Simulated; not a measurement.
# GaAs: biaxial against axial strain

The task, for GaAs: strain the cell in the xy plane and along z independently.

Computed with an electronic-structure code (DFT PBE, scalar-relativistic, plane waves, PAW, unless a step's input says otherwise).

1 further run of the same task is left out (set aside as unsound or not needed).

### Step 1. The structure to begin with

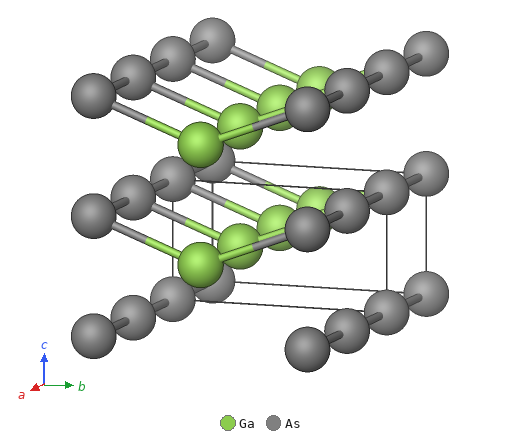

Start, viewed slightly off an axis; gallium green, arsenic grey. 3×1×2 cells are drawn. Atoms on the faces are drawn again on the opposite ones.

Coordinates:

```xyz
2
Lattice="2.6751 0.0000 0.0000 0.0000 5.2695 0.0000 0.0000 0.0000 2.8221" Properties=species:S:1:pos:R:3 pbc="T T T"
Ga    0.0000    2.6347    1.8326
As    0.0000    0.0000    0.0017
```

It goes back to an entry of the Materials Project, which need not be the stable form.

No relaxation comes first: the listed cell is the starting point.

### Step 2. The reference cell

The reference gives a free energy of -8638.9609 eV, pressure -0.04 GPa, largest force 0.047 eV/Å and gap on the mesh none (metal). It was computed beforehand with the settings of the runs below.

### Step 3. Setting up biaxial against axial strain

The cell is strained by p along both x and y and by q along z, with fractional coordinates fixed.

### Step 4. Point p = -0.030, q = -0.030

input.yaml

```yaml
crystal:
  lattice:
    - [2.59481111, 0.0, 0.0]
    - [0.0, 5.11139366, 0.0]
    - [0.0, 0.0, 2.737437]
  atoms:
    - { symbol: Ga, position: [0.0, 0.5, 0.649387] }
    - { symbol: As, position: [0.0, 0.0, 0.000613] }
basis:
  ecutwfc: 420
kpoints:
  mp_grid: { grid: [18, 10, 16] }
hamiltonian:
  xc: pbe
scf:
  occupations: { method: gaussian, width: 0.15 }
output:
  forces: true
  stress: true
  eigenvalues: true
```

The run is started by

```
> dft run input.yaml --threads 1 --pin off --max-ram 2560MiB --backend cpu --events-out ev --progress --plain --runs-dir out
```

Log, shortened:

```text
Warning: RAYON_NUM_THREADS=1 ignored (pool sized by the plan → 1); use --threads N
[...]
Pseudopotentials: kind: paw
Pseudopotential: Ga, paw, valence charge 13, recommended cutoff 420 eV (normal), Ga.paw
Pseudopotential: As, paw, valence charge 15, recommended cutoff 420 eV (normal), As.paw
Functional definition: PBE
[...]
Crystal: 2 atoms, lattice volume = 36.307 Å³
Basis set: ecut = 420 eV, 725 PW (Γ), exchange–correlation on 36×72×40 points (8 copies of the dense FFT grid, shifted against one another)
Bands: 18, of which v1, the nominal top of the filled ones, is band 14 counted from 1 (13 counted from 0)
Symmetry: 4 space group operations
Space group: Pmm2 (ITA 25), of the structure as read, at distance tolerance 3.3e-5 Å
[...]
SCF converged after 7 iterations
Free energy (F): -8638.891824 eV
[...]
E sigma→0 (E₀):  -8638.885707 eV
Entropy (-TS):   -0.012233 eV (-6.117 meV/atom)
Fermi energy:    11.567555 eV
[...]
--- Forces (eV/Å), atoms counted from 1 ---
  atom   1  Ga     0.00000000     0.00000000     0.00946740
  atom   2  As     0.00000000     0.00000000    -0.00946324
[...]
--- Stress (GPa, compression-positive) ---
        8.847256       0.000000       0.000000
        0.000000       5.544478       0.000000
        0.000000       0.000000       6.602884
  P = ⅓ Tr σ = 6.9982 GPa (69.982 kbar)
--- Band table (eV; the first three rows and the last of 540) ---
  k-point 0: bands = ["-24.4599", "-24.3551", "-24.3344", "-24.3233", "-24.3079", "-3.5924", "-3.5085", "-3.1433", "-3.0548", "-2.9872", "-2.7660", "3.6647", "5.5515", "15.8096", "17.7408", "19.2167", "19.7434", "22.0406"]
[...]
```

Wall time 39 s (1 thread of AMD EPYC (Zen 3), shared host); peak memory 0.66 GiB.

### Step 5. Variant: xc pbesol, mixing.algorithm msr1, mixing.beta 0.7, mixing.ndim 16, ecutwfc left out

input.yaml, as its differences from that of step 4:

```diff
@@ -8,4 +8,2 @@
     - { symbol: As, position: [0.0, 0.0, 0.000613] }
-basis:
-  ecutwfc: 420
 kpoints:
@@ -13,8 +11,9 @@
 hamiltonian:
-  xc: pbe
+  xc: pbesol
 scf:
   occupations: { method: gaussian, width: 0.15 }
+  mixing: { algorithm: msr1, beta: 0.7, ndim: 16 }
 output:
   forces: true
+  eigenvalues: true
   stress: true
-  eigenvalues: true
```

The run is started by

```
> dft run input.yaml --threads 1 --pin off --max-ram 2560MiB --backend cpu --events-out ev --progress --plain --runs-dir out
```

Log, shortened:

```text
Warning: RAYON_NUM_THREADS=1 ignored (pool sized by the plan → 1); use --threads N
[...]
[... 3 set-up lines as earlier in the session ...]
Functional definition: PBEsol
[...]
Crystal: 2 atoms, lattice volume = 36.307 Å³
[...]
  atom   2  As     0.00000000     0.00000000    -0.02313133
[...]
--- Stress (GPa, compression-positive) ---
        4.679175       0.000000       0.000000
        0.000000       1.508787       0.000000
        0.000000       0.000000       2.563529
  P = ⅓ Tr σ = 2.9172 GPa (29.172 kbar)
--- Band table (eV; the first three rows and the last of 540) ---
  k-point 0: bands = ["-24.5956", "-24.4924", "-24.4693", "-24.4596", "-24.4446", "-3.7147", "-3.6319", "-3.2606", "-3.1730", "-3.1048", "-2.9143", "3.5083", "5.3851", "15.6530", "17.5798", "19.0506", "19.5791", "21.9040"]
[...]
```

It took 41 s on 1 thread of AMD EPYC (Zen 3), shared host; peak memory 0.66 GiB.

| run | ending | energy change | pressure (GPa) | gap (eV) | force (eV/Å) | cycles | time |
| --- | --- | --- | --- | --- | --- | --- | --- |
| step 4 | converged | - | 7.0 | 0.00 | 0.01 | 7 | 39 s |
| variant | converged | not comparable | 2.9 | 0.00 | 0.02 | 7 | 41 s |

Total energies don't compare across a change of functional; the pressure goes from 7.0 to 2.9 GPa. At this fixed cell a lower pressure means that this functional prefers a smaller volume than the reference.

### Step 6. p = -0.030, q = 0.000

input.yaml, as its differences from that of step 4:

```diff
@@ -4,3 +4,3 @@
     - [0.0, 5.11139366, 0.0]
-    - [0.0, 0.0, 2.737437]
+    - [0.0, 0.0, 2.8221]
   atoms:
@@ -20 +20,5 @@
   eigenvalues: true
+  write_density: true
+  write_potential: true
+  elf: true
+  volumetric_format: npy
```

The run is started by

```
> dft run input.yaml --threads 1 --pin off --max-ram 2560MiB --backend cpu --events-out ev --progress --plain --runs-dir out
```

Log, shortened:

```text
[...]
SCF converged after 7 iterations
Free energy (F): -8638.926445 eV
[...]
E sigma→0 (E₀):  -8638.920606 eV
Entropy (-TS):   -0.011678 eV (-5.839 meV/atom)
Fermi energy:    11.077231 eV
[...]
--- Forces (eV/Å), atoms counted from 1 ---
  atom   1  Ga    -0.00000000     0.00000000    -0.02047422
  atom   2  As     0.00000000     0.00000000     0.02048095
[...]
--- Stress (GPa, compression-positive) ---
        6.086902      -0.000000       0.000000
       -0.000000       3.496078      -0.000000
        0.000000      -0.000000       3.272436
  P = ⅓ Tr σ = 4.2851 GPa (42.851 kbar)
--- Band table (eV; the first three rows and the last of 540) ---
  k-point 0: bands = ["-24.9399", "-24.8311", "-24.8230", "-24.8066", "-24.7960", "-4.0100", "-3.8977", "-3.6066", "-3.4934", "-3.4441", "-3.0192", "3.4124", "5.3062", "14.5602", "17.4670", "18.4954", "18.7217", "21.3974"]
[...]
```

Wall time 55 s (1 thread of AMD EPYC (Zen 3), shared host); peak memory 0.65 GiB.

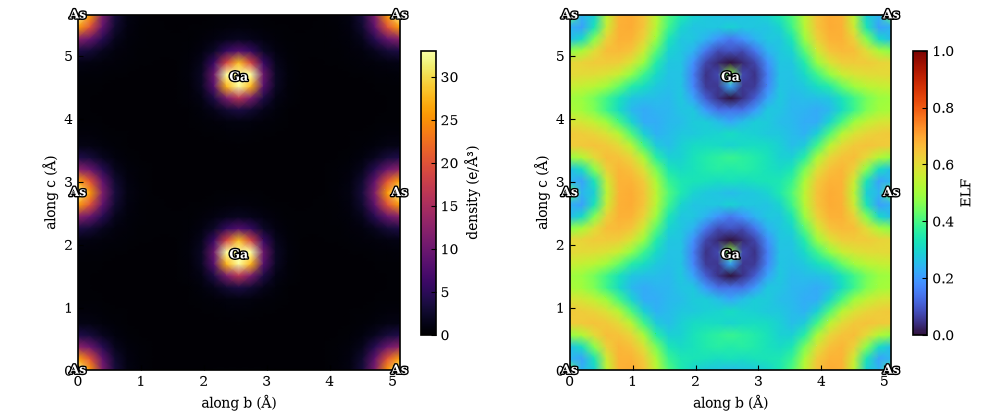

Density (left) and ELF (right) in a lattice plane of the grid's cell (edges 5.11 and 2.82 Å, at 0.000 of the third edge), which holds Ga and As. Only atoms in the plane are labelled; the density scale stops at 33.03 e/Å³. Both are smooth fields of the valence electrons: close to the nuclei they are not physical.

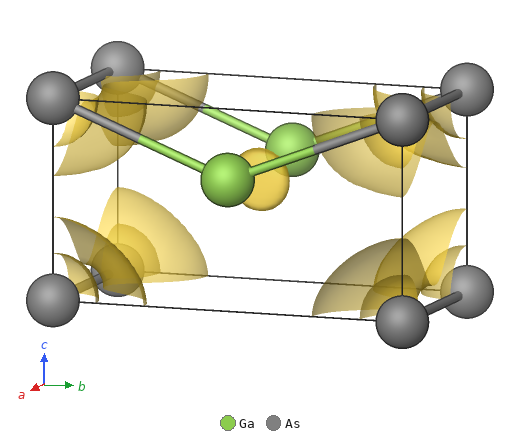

Surface of ELF = 0.57, drawn in one cell.

Maxima of ELF outside the ion cores: 0.69 on the As–Ga line, 1.0 Å from As; 0.63 in the shell around As, 0.8 Å from As; 0.58 on the Ga–Ga line, 1.2 Å from Ga.

### Step 7. Variant: accuracy medium, ecutwfc left out

input.yaml, as its differences from that of step 6:

```diff
@@ -8,4 +8,2 @@
     - { symbol: As, position: [0.0, 0.0, 0.000613] }
-basis:
-  ecutwfc: 420
 kpoints:
@@ -18,7 +16,4 @@
   forces: true
+  eigenvalues: true
   stress: true
-  eigenvalues: true
-  write_density: true
-  write_potential: true
-  elf: true
-  volumetric_format: npy
+accuracy: medium
```

The run is started by

```
> dft run input.yaml --threads 1 --pin off --max-ram 2560MiB --backend cpu --events-out ev --progress --plain --runs-dir out
```

Log, shortened:

```text
Warning: RAYON_NUM_THREADS=1 ignored (pool sized by the plan → 1); use --threads N
[...]
[... 4 set-up lines as earlier in the session ...]
[...]
Crystal: 2 atoms, lattice volume = 37.430 Å³
[...]
  atom   2  As     0.00000000     0.00000000     0.02048096
[...]
--- Stress (GPa, compression-positive) ---
        6.086902      -0.000000       0.000000
       -0.000000       3.496077      -0.000000
        0.000000      -0.000000       3.272435
  P = ⅓ Tr σ = 4.2851 GPa (42.851 kbar)
--- Band table (eV; the first three rows and the last of 540) ---
  k-point 0: bands = ["-24.9399", "-24.8311", "-24.8230", "-24.8066", "-24.7960", "-4.0100", "-3.8977", "-3.6066", "-3.4934", "-3.4441", "-3.0192", "3.4124", "5.3062", "14.5602", "17.4670", "18.4954", "18.7217", "21.3974"]
[...]
```

Wall time 36 s (1 thread of AMD EPYC (Zen 3), shared host); peak memory 0.66 GiB.

| run | ending | energy change | pressure (GPa) | gap (eV) | force (eV/Å) | cycles | time |
| --- | --- | --- | --- | --- | --- | --- | --- |
| step 6 | converged | 0 | 4.3 | 0.00 | 0.02 | 7 | 55 s |
| variant | converged | 0.0 meV/atom | 4.3 | 0.00 | 0.02 | 7 | 36 s |

The changed keys (accuracy and ecutwfc) make no visible difference here (energy 0.0 meV/atom).

### Step 8. p = -0.030, q = 0.030

input.yaml, as its differences from that of step 6:

```diff
@@ -4,3 +4,3 @@
     - [0.0, 5.11139366, 0.0]
-    - [0.0, 0.0, 2.8221]
+    - [0.0, 0.0, 2.906763]
   atoms:
@@ -20,5 +20 @@
   eigenvalues: true
-  write_density: true
-  write_potential: true
-  elf: true
-  volumetric_format: npy
```

The run is started by

```
> dft run input.yaml --threads 1 --pin off --max-ram 2560MiB --backend cpu --events-out ev --progress --plain --runs-dir out
```

Log, shortened:

```text
[...]
SCF converged after 8 iterations
Free energy (F): -8638.937037 eV
[...]
E sigma→0 (E₀):  -8638.932133 eV
Entropy (-TS):   -0.009807 eV (-4.903 meV/atom)
Fermi energy:    10.634458 eV
[...]
--- Forces (eV/Å), atoms counted from 1 ---
  atom   1  Ga    -0.00000000     0.00000000    -0.03868861
  atom   2  As     0.00000000     0.00000000     0.03869408
[...]
--- Stress (GPa, compression-positive) ---
        4.889846      -0.000000       0.000000
       -0.000000       1.686524      -0.000000
        0.000000      -0.000000      -0.231744
  P = ⅓ Tr σ = 2.1149 GPa (21.149 kbar)
--- Band table (eV; the first three rows and the last of 540) ---
  k-point 0: bands = ["-25.3898", "-25.2796", "-25.2781", "-25.2614", "-25.2490", "-4.4170", "-4.2824", "-4.0489", "-3.9148", "-3.8805", "-3.2605", "3.1621", "5.0724", "13.4311", "17.2000", "17.3381", "18.1901", "20.5125"]
[...]
```

Run time: 51 s. Hardware: 1 thread of AMD EPYC (Zen 3), shared host; peak memory 0.67 GiB.

### Step 9. Point p = 0.000, q = -0.030

input.yaml, as its differences from that of step 8:

```diff
@@ -2,5 +2,5 @@
   lattice:
-    - [2.59481111, 0.0, 0.0]
-    - [0.0, 5.11139366, 0.0]
-    - [0.0, 0.0, 2.906763]
+    - [2.675063, 0.0, 0.0]
+    - [0.0, 5.269478, 0.0]
+    - [0.0, 0.0, 2.737437]
   atoms:
```

The run is started by

```
> dft run input.yaml --threads 1 --pin off --max-ram 2560MiB --backend cpu --events-out ev --progress --plain --runs-dir out
```

Log, shortened:

```text
[...]
SCF converged after 6 iterations
Free energy (F): -8638.957107 eV
[...]
E sigma→0 (E₀):  -8638.951558 eV
Entropy (-TS):   -0.011099 eV (-5.550 meV/atom)
Fermi energy:    10.656271 eV
[...]
--- Forces (eV/Å), atoms counted from 1 ---
  atom   1  Ga     0.00000000     0.00000000     0.07223441
  atom   2  As     0.00000000     0.00000000    -0.07225027
[...]
--- Stress (GPa, compression-positive) ---
        3.001860       0.000000       0.000000
        0.000000       1.526915       0.000000
        0.000000       0.000000       1.790730
  P = ⅓ Tr σ = 2.1065 GPa (21.065 kbar)
--- Band table (eV; the first three rows and the last of 540) ---
  k-point 0: bands = ["-25.3309", "-25.2352", "-25.2277", "-25.2129", "-25.1950", "-4.4510", "-4.3576", "-4.0501", "-4.0006", "-3.9288", "-3.2928", "2.7823", "4.9745", "15.2397", "16.0293", "17.6227", "19.2264", "20.6897"]
[...]
```

It took 39 s on 1 thread of AMD EPYC (Zen 3), shared host; peak memory 0.67 GiB.

### Step 10. At p = 0.000, q = 0.030

input.yaml, as its differences from that of step 9:

```diff
@@ -4,3 +4,3 @@
     - [0.0, 5.269478, 0.0]
-    - [0.0, 0.0, 2.737437]
+    - [0.0, 0.0, 2.906763]
   atoms:
```

The run is started by

```
> dft run input.yaml --threads 1 --pin off --max-ram 2560MiB --backend cpu --events-out ev --progress --plain --runs-dir out
```

Log, shortened:

```text
[...]
SCF converged after 8 iterations
Free energy (F): -8638.949012 eV
[...]
E sigma→0 (E₀):  -8638.942753 eV
Entropy (-TS):   -0.012519 eV (-6.260 meV/atom)
Fermi energy:    9.730500 eV
[...]
--- Forces (eV/Å), atoms counted from 1 ---
  atom   1  Ga     0.00000000     0.00000000     0.02828042
  atom   2  As     0.00000000     0.00000000    -0.02827945
[...]
--- Stress (GPa, compression-positive) ---
       -1.067263       0.000000       0.000000
        0.000000      -1.547798       0.000000
        0.000000       0.000000      -2.651851
  P = ⅓ Tr σ = -1.7556 GPa (-17.556 kbar)
--- Band table (eV; the first three rows and the last of 540) ---
  k-point 0: bands = ["-26.1888", "-26.1035", "-26.0939", "-26.0794", "-26.0726", "-5.2444", "-5.1258", "-4.9220", "-4.8304", "-4.7944", "-3.7119", "2.3182", "4.5301", "12.9221", "15.5374", "16.7524", "16.8694", "19.5993"]
[...]
```

Wall time 47 s (1 thread of AMD EPYC (Zen 3), shared host); peak memory 0.69 GiB.

### Step 11. p = 0.030, q = -0.030

input.yaml, as its differences from that of step 10:

```diff
@@ -2,5 +2,5 @@
   lattice:
-    - [2.675063, 0.0, 0.0]
-    - [0.0, 5.269478, 0.0]
-    - [0.0, 0.0, 2.906763]
+    - [2.75531489, 0.0, 0.0]
+    - [0.0, 5.42756234, 0.0]
+    - [0.0, 0.0, 2.737437]
   atoms:
```

The run is started by

```
> dft run input.yaml --threads 1 --pin off --max-ram 2560MiB --backend cpu --events-out ev --progress --plain --runs-dir out
```

Log, shortened:

```text
Warning: RAYON_NUM_THREADS=1 ignored (pool sized by the plan → 1); use --threads N
[...]
[... 4 set-up lines as earlier in the session ...]
[...]
Crystal: 2 atoms, lattice volume = 40.937 Å³
[...]
  atom   2  As     0.00000000     0.00000000    -0.10211152
[...]
--- Stress (GPa, compression-positive) ---
       -2.123131       0.000000       0.000000
        0.000000      -1.697573      -0.000000
        0.000000      -0.000000      -0.486262
  P = ⅓ Tr σ = -1.4357 GPa (-14.357 kbar)
--- Band table (eV; the first three rows and the last of 540) ---
  k-point 0: bands = ["-26.1372", "-26.0495", "-26.0487", "-26.0310", "-26.0187", "-5.2755", "-5.1684", "-4.9012", "-4.8836", "-4.8072", "-3.7652", "1.9782", "4.4476", "14.4829", "14.7070", "16.1439", "18.7101", "19.4334"]
[...]
```

It took 47 s on 1 thread of AMD EPYC (Zen 3), shared host; peak memory 0.69 GiB.

[end of part 1 of 2]
